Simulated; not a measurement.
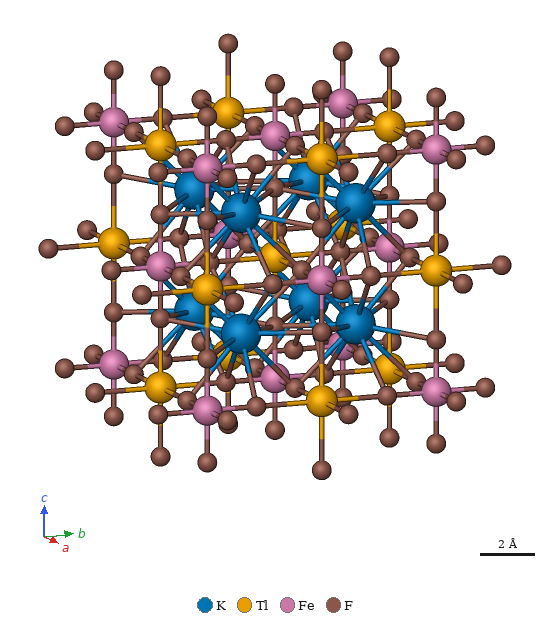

Fig. 1: The input geometry (ball-and-stick view of the cell 4 times as large as that of the calculation, set on its symmetry axes, seen slightly off an axis; bonded neighbours outside the cell are drawn too). An atom can appear more than once, as a periodic image.

Run report: K$_{2}$TlFeF$_{6}$ (charge −1), single-point calculation (part 1 of 2)

- system: K$_{2}$TlFeF$_{6}$ (Fm-3m, 10 atoms in the cell, total charge −1)
- method: DFT PBEsol, scalar-relativistic, plane waves, PAW, spin-polarised

The structure derives from a Materials Project entry. Figures and captions count atoms from 1; the log counts them from 0 in places.

### Input file
```yaml
crystal:
  lattice:
    - [0.0, 4.5842362571, 4.5842362571]
    - [4.5842362571, 0.0, 4.5842362571]
    - [4.5842362571, 4.5842362571, 0.0]
  atoms:
    - { symbol: K, position: [0.25, 0.25, 0.25] }
    - { symbol: K, position: [0.75, 0.75, 0.75] }
    - { symbol: Tl, position: [0.5, 0.5, 0.5], spin: 0.02 }
    - { symbol: Fe, position: [0.0, 0.0, 0.0], spin: 3.89 }
    - { symbol: F, position: [0.214497, 0.214497, 0.785503], spin: 0.11 }
    - { symbol: F, position: [0.214497, 0.785503, 0.785503], spin: 0.11 }
    - { symbol: F, position: [0.785503, 0.785503, 0.214497], spin: 0.11 }
    - { symbol: F, position: [0.214497, 0.785503, 0.214497], spin: 0.11 }
    - { symbol: F, position: [0.785503, 0.214497, 0.785503], spin: 0.11 }
    - { symbol: F, position: [0.785503, 0.214497, 0.214497], spin: 0.11 }
magnetization:
  spin_polarized: true
total_charge: -1.0
basis:
  ecutwfc: 420
  fft_grid_basis: typed
kpoints:
  mp_grid: { grid: [6, 6, 6] }
hamiltonian:
  xc: pbesol
  pseudopotentials: { kind: paw }
scf:
  occupations: { method: gaussian, width: 0.05 }
output:
  forces: true
  stress: true
  eigenvalues: true
  bader: true
  write_density: true
  volumetric_format: npy
  populations: true
```

Machine: 2 threads of Arm Neoverse N1, 98 GiB of memory available, shared host.

Command:
```bash
dft run input.yaml --threads 2 --pin off --max-ram 4096MiB --backend cpu --events-out ev --progress --plain --runs-dir out
```

### The program's output
```
Engine: dft, aarch64-unknown-linux-gnu
Pseudopotentials: kind: paw
Pseudopotential: K, paw, valence charge 9, recommended cutoff 420 eV (normal), K.paw
Pseudopotential: Tl, paw, valence charge 13, recommended cutoff 420 eV (normal), Tl.paw
Pseudopotential: Fe, paw, valence charge 16, recommended cutoff 420 eV (normal), Fe.paw
Pseudopotential: F, paw, valence charge 7, recommended cutoff 420 eV (normal), F.paw
Functional definition: PBEsol
  exchange = pbesol_x
  correlation = pbesol_c
Crystal: 10 atoms, lattice volume = 192.677 Å³
Basis set: ecut = 420 eV, 3719 PW (Γ), exchange–correlation on 90×90×90 points (8 copies of the dense FFT grid, shifted against one another)
Bands: 58, of which v1, the nominal top of the filled ones, is band 45 counted from 1 (44 counted from 0)
Symmetry: 48 space group operations
Space group: Fm-3m (ITA 225), of the structure as read, at distance tolerance 5.8e-5 Å
Magnetic group: BNS 225.116 (UNI 1618), of the structure as read, at distance tolerance 5.8e-5 Å
k-points: 16 of 216
Non-local potential: K, projectors of the file, l = 0: 3, l = 1: 2, l = 2: 2
Non-local potential: Tl, projectors of the file, l = 0: 2, l = 1: 2, l = 2: 2, l = 3: 1
Non-local potential: Fe, projectors of the file, l = 0: 3, l = 1: 2, l = 2: 3, l = 3: 1
Non-local potential: F, projectors of the file, l = 0: 2, l = 1: 2, l = 2: 1
PAW form: soft (Blöchl's): semilocal exchange-correlation on the pseudo side does not see the compensation charge
PAW frozen core: K, regenerated for the run's functional, and the local potential with it (the file was generated under x = pbe(κ = 0.804, μ = 0.2195149727645171), c = pbe(β = 0.06672455060314922))
PAW frozen core: Tl, regenerated for the run's functional, and the local potential with it (the file was generated under x = pbe(κ = 0.804, μ = 0.2195149727645171), c = pbe(β = 0.06672455060314922))
PAW frozen core: Fe, regenerated for the run's functional, and the local potential with it (the file was generated under x = pbe(κ = 0.804, μ = 0.2195149727645171), c = pbe(β = 0.06672455060314922))
PAW frozen core: F, regenerated for the run's functional, and the local potential with it (the file was generated under x = pbe(κ = 0.804, μ = 0.2195149727645171), c = pbe(β = 0.06672455060314922))
PAW one-centre angular grid: K, 110 points (default); XC on 64 Gauss nodes
PAW one-centre angular grid: Tl, 590 points (default); XC on 64 Gauss nodes
PAW one-centre angular grid: Fe, 590 points (default); XC on 64 Gauss nodes
PAW one-centre angular grid: F, 110 points (default); XC on 64 Gauss nodes
Initial density: superposition of atomic densities (chi_scale 0.1, normalization cell, long waves kept (reshape's long-wave potential 0.06 eV rms))
Starting moments: Σ|m| = 4.57 μB on 8 of 10 sites
Initial wavefunctions: pseudopotential atomic-orbital guess
Functional: x = pbesol(κ = 0.804, μ = 0.12345679012345678), c = pbesol(β = 0.046)
SCF iter   1: F=—  HF=-23597.865904 eV  |F-HF|=—  |Δ(HF+E_count)|=         —  Δρ=1.04e-1 (↑1.04e-1 ↓1.02e-1)  dr2=7.02e1  dr2_m=7.97e-2  M=3.990 μB ∫|m|=4.022 μB  β_m=0.30  ethr=3.10e-3  ⟨swp⟩=9.8  Hψ=8389  notcnv=0  defer=3
Mixer restart at iter 1: flushing history
preconditioner: auto → Kerker (q_TF=auto, 2.403 Å⁻¹)  [metal: Δε(μ)=0.016 eV  Ē_g=12.850 eV  σ=0.050 eV  W_gap=0.18  n_scr=58 (ndim 8)  ℏωp=23.6 eV  f_vac=0.058  D(μ)=11.03/eV (n_scr^D=112)]
spin=Collinear: Kerker preconditioning applied to the charge; magnetization (m = ρ↑ − ρ↓) channel mixes plain (no charge-response kernel on spin).
SCF iter   2: F=—  HF=-23581.626423 eV  |F-HF|=—  |Δ(HF+E_count)|=    1.62e1  Δρ=4.03e-2 (↑4.03e-2 ↓3.69e-2)  dr2=1.66e1  dr2_m=7.43e-2  M=4.024 μB ∫|m|=4.188 μB  β_m=0.39  ethr=3.10e-3  ⟨swp⟩=3.7  Hψ=4633  notcnv=0  defer=191
SCF iter   3: F=—  HF=-23577.471741 eV  |F-HF|=—  |Δ(HF+E_count)|=    4.15e0  Δρ=1.57e-2 (↑1.57e-2 ↓1.47e-2)  dr2=3.19e0  dr2_m=3.80e-2  M=4.005 μB ∫|m|=4.222 μB  β_m=0.59  ethr=3.10e-3  ⟨swp⟩=3.3  Hψ=3827  notcnv=0  defer=186
SCF iter   4: F=—  HF=-23579.513878 eV  |F-HF|=—  |Δ(HF+E_count)|=    2.04e0  Δρ=1.19e-2 (↑8.32e-3 ↓1.19e-2)  dr2=1.12e0  dr2_m=1.21e-2  M=4.015 μB ∫|m|=4.328 μB  β_m=0.57  ethr=3.10e-3  ⟨swp⟩=4.2  Hψ=4000  notcnv=0  defer=169
SCF iter   5: F=—  HF=-23579.678043 eV  |F-HF|=—  |Δ(HF+E_count)|=   1.64e-1  Δρ=4.35e-3 (↑3.69e-3 ↓4.35e-3)  dr2=9.87e-2  dr2_m=5.07e-3  M=4.000 μB ∫|m|=4.153 μB  β_m=0.78  ethr=1.24e-3  ⟨swp⟩=4.0  Hψ=3820  notcnv=0  defer=167
SCF iter   6: F=—  HF=-23579.698909 eV  |F-HF|=—  |Δ(HF+E_count)|=   2.09e-2  Δρ=2.64e-3 (↑9.63e-4 ↓2.64e-3)  dr2=2.85e-2  dr2_m=1.82e-3  M=4.000 μB ∫|m|=4.078 μB  β_m=0.89  ethr=1.10e-4  ⟨swp⟩=3.0  Hψ=3177  notcnv=0  defer=167
SCF iter   7: F=—  HF=-23579.707318 eV  |F-HF|=—  |Δ(HF+E_count)|=   8.41e-3  Δρ=7.68e-4 (↑4.10e-4 ↓7.68e-4)  dr2=3.75e-3  dr2_m=1.41e-4  M=4.000 μB ∫|m|=4.081 μB  β_m=0.95  ethr=3.16e-5  ⟨swp⟩=2.0  Hψ=2198  notcnv=0  defer=167
SCF iter   8: F=—  HF=-23579.708333 eV  |F-HF|=—  |Δ(HF+E_count)|=   1.01e-3  Δρ=5.08e-4 (↑1.79e-4 ↓5.08e-4)  dr2=6.64e-4  dr2_m=6.52e-5  M=4.000 μB ∫|m|=4.087 μB  β_m=0.97  ethr=4.16e-6  ⟨swp⟩=2.3  Hψ=2997  notcnv=0  defer=173
SCF iter   9: F=—  HF=-23579.708566 eV  |F-HF|=—  |Δ(HF+E_count)|=   2.33e-4  Δρ=1.18e-4 (↑5.79e-5 ↓1.18e-4)  dr2=6.17e-5  dr2_m=3.00e-6  M=4.000 μB ∫|m|=4.087 μB  β_m=0.99  ethr=7.38e-7  ⟨swp⟩=2.0  Hψ=2547  notcnv=0  defer=173
SCF iter  10: F=—  HF=-23579.708627 eV  |F-HF|=—  |Δ(HF+E_count)|=   6.06e-5  Δρ=2.75e-5 (↑2.75e-5 ↓2.40e-5)  dr2=1.18e-5  dr2_m=5.42e-8  M=4.000 μB ∫|m|=4.086 μB  β_m=0.99  ethr=6.86e-8  ⟨swp⟩=2.0  Hψ=3319  notcnv=0  defer=173
SCF iter  11: F=—  HF=-23579.708632 eV  |F-HF|=—  |Δ(HF+E_count)|=   5.79e-6  Δρ=8.95e-6 (↑8.58e-6 ↓8.95e-6)  dr2=2.09e-6  dr2_m=4.92e-9  M=4.000 μB ∫|m|=4.086 μB  β_m=1.00  ethr=1.32e-8  ⟨swp⟩=2.0  Hψ=2795  notcnv=0  defer=173
SCF iter  12: F=—  HF=-23579.708632 eV  |F-HF|=—  |Δ(HF+E_count)|=   5.35e-7  Δρ=9.67e-6 (↑4.85e-6 ↓9.67e-6)  dr2=4.39e-7  dr2_m=1.84e-8  M=4.000 μB ∫|m|=4.086 μB  β_m=1.00  ethr=2.32e-9  ⟨swp⟩=2.0  Hψ=2916  notcnv=0  defer=173
SCF iter  13: F=—  HF=-23579.708632 eV  |F-HF|=—  |Δ(HF+E_count)|=   1.08e-8  Δρ=1.12e-6 (↑1.03e-6 ↓1.12e-6)  dr2=1.88e-8  dr2_m=1.44e-10  M=4.000 μB ∫|m|=4.086 μB  β_m=1.00  ethr=4.88e-10  ⟨swp⟩=2.0  Hψ=2559  notcnv=0  defer=173
SCF iter  14: F=-23579.708632 eV  HF=-23579.708632 eV  |F-HF|=2.16e-8  |Δ(HF+E_count)|=   2.75e-8  Δρ=2.63e-6 (↑7.65e-7 ↓2.63e-6)  dr2=2.75e-8  dr2_m=1.69e-9  M=4.000 μB ∫|m|=4.086 μB  ethr=2.08e-11  ⟨swp⟩=11.3  Hψ=8253  notcnv=0
SCF 1 converged in 14 iterations: F = -23579.708632 eV  dr2 = 2.75e-8
  greatest PAW one-centre occupation: 1.006 electrons in one spin orbital (limit 2), on the Fe atom at site 3 (counted from 0), in its partial waves of l = 1
Symmetry: 12 space group operations
k-points: 32 of 216
Initial density: read from a saved state, or passed on in memory by an earlier SCF of this step, an earlier step, the calling program or the single point that the run made first
Starting moments: Σ|m| = 4.57 μB on 8 of 10 sites; this step starts from the density that it was given
Initial wavefunctions: those read from a saved state, or passed on in memory by an earlier step or the calling program
iter 1 solved again at ethr=3.06e-11 eV; its pass at ethr=1.11e-6 eV (dr2=2.75e-8 eV) is discarded
SCF iter   1: F=—  HF=-23579.708632 eV  |F-HF|=—  |Δ(HF+E_count)|=         —  Δρ=2.63e-6 (↑7.66e-7 ↓2.63e-6)  dr2=2.75e-8  dr2_m=1.69e-9  M=4.000 μB ∫|m|=4.086 μB  ethr=3.06e-11  ⟨swp⟩=1.0  Hψ=15933  notcnv=0
preconditioner: auto → Kerker (q_TF=auto, 2.403 Å⁻¹)  [metal: Δε(μ)=0.005 eV  Ē_g=14.311 eV  σ=0.050 eV  W_gap=0.06  n_scr=58 (ndim 8)  ℏωp=23.6 eV  f_vac=0.149  D(μ)=19.63/eV (n_scr^D=258)]
spin=Collinear: Kerker preconditioning applied to the charge; magnetization (m = ρ↑ − ρ↓) channel mixes plain (no charge-response kernel on spin).
SCF iter   2: F=—  HF=-23579.720273 eV  |F-HF|=—  |Δ(HF+E_count)|=   1.16e-2  Δρ=7.61e-4 (↑7.61e-4 ↓2.73e-4)  dr2=7.04e-4  dr2_m=2.79e-4  M=4.000 μB ∫|m|=4.083 μB  ethr=1.11e-6  ⟨swp⟩=1.5  Hψ=15672  notcnv=0
SCF iter   3: F=—  HF=-23579.723581 eV  |F-HF|=—  |Δ(HF+E_count)|=   3.31e-3  Δρ=2.58e-4 (↑6.23e-5 ↓2.58e-4)  dr2=6.42e-5  dr2_m=2.94e-5  M=4.000 μB ∫|m|=4.075 μB  ethr=1.11e-6  ⟨swp⟩=1.0  Hψ=10017  notcnv=0
SCF iter   4: F=—  HF=-23579.723565 eV  |F-HF|=—  |Δ(HF+E_count)|=   1.61e-5  Δρ=3.39e-5 (↑1.45e-5 ↓3.39e-5)  dr2=1.33e-6  dr2_m=5.95e-7  M=4.000 μB ∫|m|=4.075 μB  ethr=1.60e-7  ⟨swp⟩=1.0  Hψ=7968  notcnv=0
SCF iter   5: F=—  HF=-23579.723565 eV  |F-HF|=—  |Δ(HF+E_count)|=   2.11e-7  Δρ=4.30e-6 (↑3.13e-6 ↓4.30e-6)  dr2=6.52e-8  dr2_m=1.48e-9  M=4.000 μB ∫|m|=4.074 μB  ethr=1.11e-10  ⟨swp⟩=2.0  Hψ=10610  notcnv=0
SCF iter   6: F=-23579.723565 eV  HF=-23579.723565 eV  |F-HF|=4.89e-9  |Δ(HF+E_count)|=   1.67e-9  Δρ=9.99e-7 (↑6.90e-7 ↓9.99e-7)  dr2=4.19e-9  dr2_m=8.88e-11  M=4.000 μB ∫|m|=4.074 μB  ethr=9.64e-11  ⟨swp⟩=1.0  Hψ=7882  notcnv=0
SCF iter   7: F=-23579.723565 eV  HF=-23579.723565 eV  |F-HF|=4.84e-9  |Δ(HF+E_count)|=  1.46e-11  Δρ=1.00e-6 (↑6.83e-7 ↓1.00e-6)  dr2=4.17e-9  dr2_m=9.05e-11  M=4.000 μB ∫|m|=4.074 μB  ethr=4.65e-12  ⟨swp⟩=1.0  Hψ=10646  notcnv=0
SCF 2 converged in 7 iterations: F = -23579.723565 eV  dr2 = 4.17e-9
iter 1 solved again at ethr=4.63e-12 eV; its pass at ethr=3.10e-3 eV (dr2=4.17e-9 eV) is discarded
SCF iter   1: F=—  HF=-23579.723565 eV  |F-HF|=—  |Δ(HF+E_count)|=         —  Δρ=1.00e-6 (↑6.82e-7 ↓1.00e-6)  dr2=4.17e-9  dr2_m=9.07e-11  M=4.000 μB ∫|m|=4.074 μB  β_m=0.30  ethr=4.63e-12  ⟨swp⟩=2.0  Hψ=12402  notcnv=0
preconditioner: auto → Kerker (q_TF=auto, 2.403 Å⁻¹)  [metal: Δε(μ)=0.011 eV  Ē_g=14.307 eV  σ=0.050 eV  W_gap=0.13  n_scr=58 (ndim 8)  ℏωp=23.6 eV  f_vac=0.150  D(μ)=8.98/eV (n_scr^D=64)]
spin=Collinear: Kerker preconditioning applied to the charge; magnetization (m = ρ↑ − ρ↓) channel mixes plain (no charge-response kernel on spin).
SCF iter   2: F=-23579.723565 eV  HF=-23579.723565 eV  |F-HF|=1.46e-10  |Δ(HF+E_count)|=  7.86e-10  Δρ=3.78e-7 (↑1.16e-7 ↓3.78e-7)  dr2=2.05e-10  dr2_m=4.71e-11  M=4.000 μB ∫|m|=4.074 μB  ethr=4.63e-12  ⟨swp⟩=5.9  Hψ=10630  notcnv=0
SCF 3 converged in 2 iterations: F = -23579.723565 eV  dr2 = 2.05e-10
Symmetry: 4 space group operations
k-points: 68 of 216
iter 1 solved again at ethr=1.00e-12 eV; its pass at ethr=1.11e-6 eV (dr2=2.08e-10 eV) is discarded
SCF iter   1: F=—  HF=-23579.723565 eV  |F-HF|=—  |Δ(HF+E_count)|=         —  Δρ=3.79e-7 (↑1.16e-7 ↓3.79e-7)  dr2=2.09e-10  dr2_m=4.68e-11  M=4.000 μB ∫|m|=4.074 μB  ethr=1.00e-12  ⟨swp⟩=1.0  Hψ=33780  notcnv=0
spin=Collinear: Kerker preconditioning applied to the charge; magnetization (m = ρ↑ − ρ↓) channel mixes plain (no charge-response kernel on spin).
SCF iter   2: F=—  HF=-23579.725038 eV  |F-HF|=—  |Δ(HF+E_count)|=   1.47e-3  Δρ=2.70e-4 (↑2.70e-4 ↓1.46e-4)  dr2=1.03e-4  dr2_m=2.69e-5  M=4.000 μB ∫|m|=4.071 μB  ethr=1.11e-6  ⟨swp⟩=1.0  Hψ=30962  notcnv=0
preconditioner: auto → none  [metal: Δε(μ)=0.006 eV  Ē_g=14.307 eV  σ=0.050 eV  W_gap=0.06  n_scr=58 (ndim 8)  ℏωp=23.6 eV  f_vac=0.150  D(μ)=9.96/eV (n_scr^D=88)]
SCF iter   3: F=—  HF=-23579.729135 eV  |F-HF|=—  |Δ(HF+E_count)|=   4.10e-3  Δρ=1.58e-4 (↑1.58e-4 ↓1.37e-4)  dr2=5.47e-5  dr2_m=1.25e-5  M=4.000 μB ∫|m|=4.066 μB  ethr=1.95e-7  ⟨swp⟩=1.0  Hψ=28901  notcnv=0
SCF iter   4: F=—  HF=-23579.729213 eV  |F-HF|=—  |Δ(HF+E_count)|=   7.82e-5  Δρ=5.59e-5 (↑1.84e-5 ↓5.59e-5)  dr2=4.08e-6  dr2_m=1.34e-6  M=4.000 μB ∫|m|=4.066 μB  ethr=9.85e-8  ⟨swp⟩=1.0  Hψ=22456  notcnv=0
SCF iter   5: F=—  HF=-23579.729213 eV  |F-HF|=—  |Δ(HF+E_count)|=   8.35e-7  Δρ=1.38e-5 (↑3.84e-6 ↓1.38e-5)  dr2=2.00e-7  dr2_m=8.69e-8  M=4.000 μB ∫|m|=4.067 μB  ethr=8.84e-9  ⟨swp⟩=1.0  Hψ=16537  notcnv=0
SCF iter   6: F=-23579.729213 eV  HF=-23579.729213 eV  |F-HF|=3.12e-8  |Δ(HF+E_count)|=   1.71e-8  Δρ=3.01e-6 (↑1.86e-6 ↓3.01e-6)  dr2=3.06e-8  dr2_m=2.53e-9  M=4.000 μB ∫|m|=4.067 μB  ethr=1.11e-10  ⟨swp⟩=1.1  Hψ=22452  notcnv=0
SCF iter   7: F=-23579.729213 eV  HF=-23579.729213 eV  |F-HF|=3.12e-8  |Δ(HF+E_count)|=  3.64e-12  Δρ=3.01e-6 (↑1.86e-6 ↓3.01e-6)  dr2=3.06e-8  dr2_m=2.53e-9  M=4.000 μB ∫|m|=4.067 μB  ethr=3.41e-11  ⟨swp⟩=1.0  Hψ=22561  notcnv=0
SCF 4 converged in 7 iterations: F = -23579.729213 eV  dr2 = 3.06e-8
iter 1 solved again at ethr=3.41e-11 eV; its pass at ethr=3.10e-3 eV (dr2=3.07e-8 eV) is discarded
```

Time and hardware: the run behind this (10 atoms in its input) took 20 min of wall time on 2 threads of Arm Neoverse N1. The machine was shared with other jobs. The program was a development build.
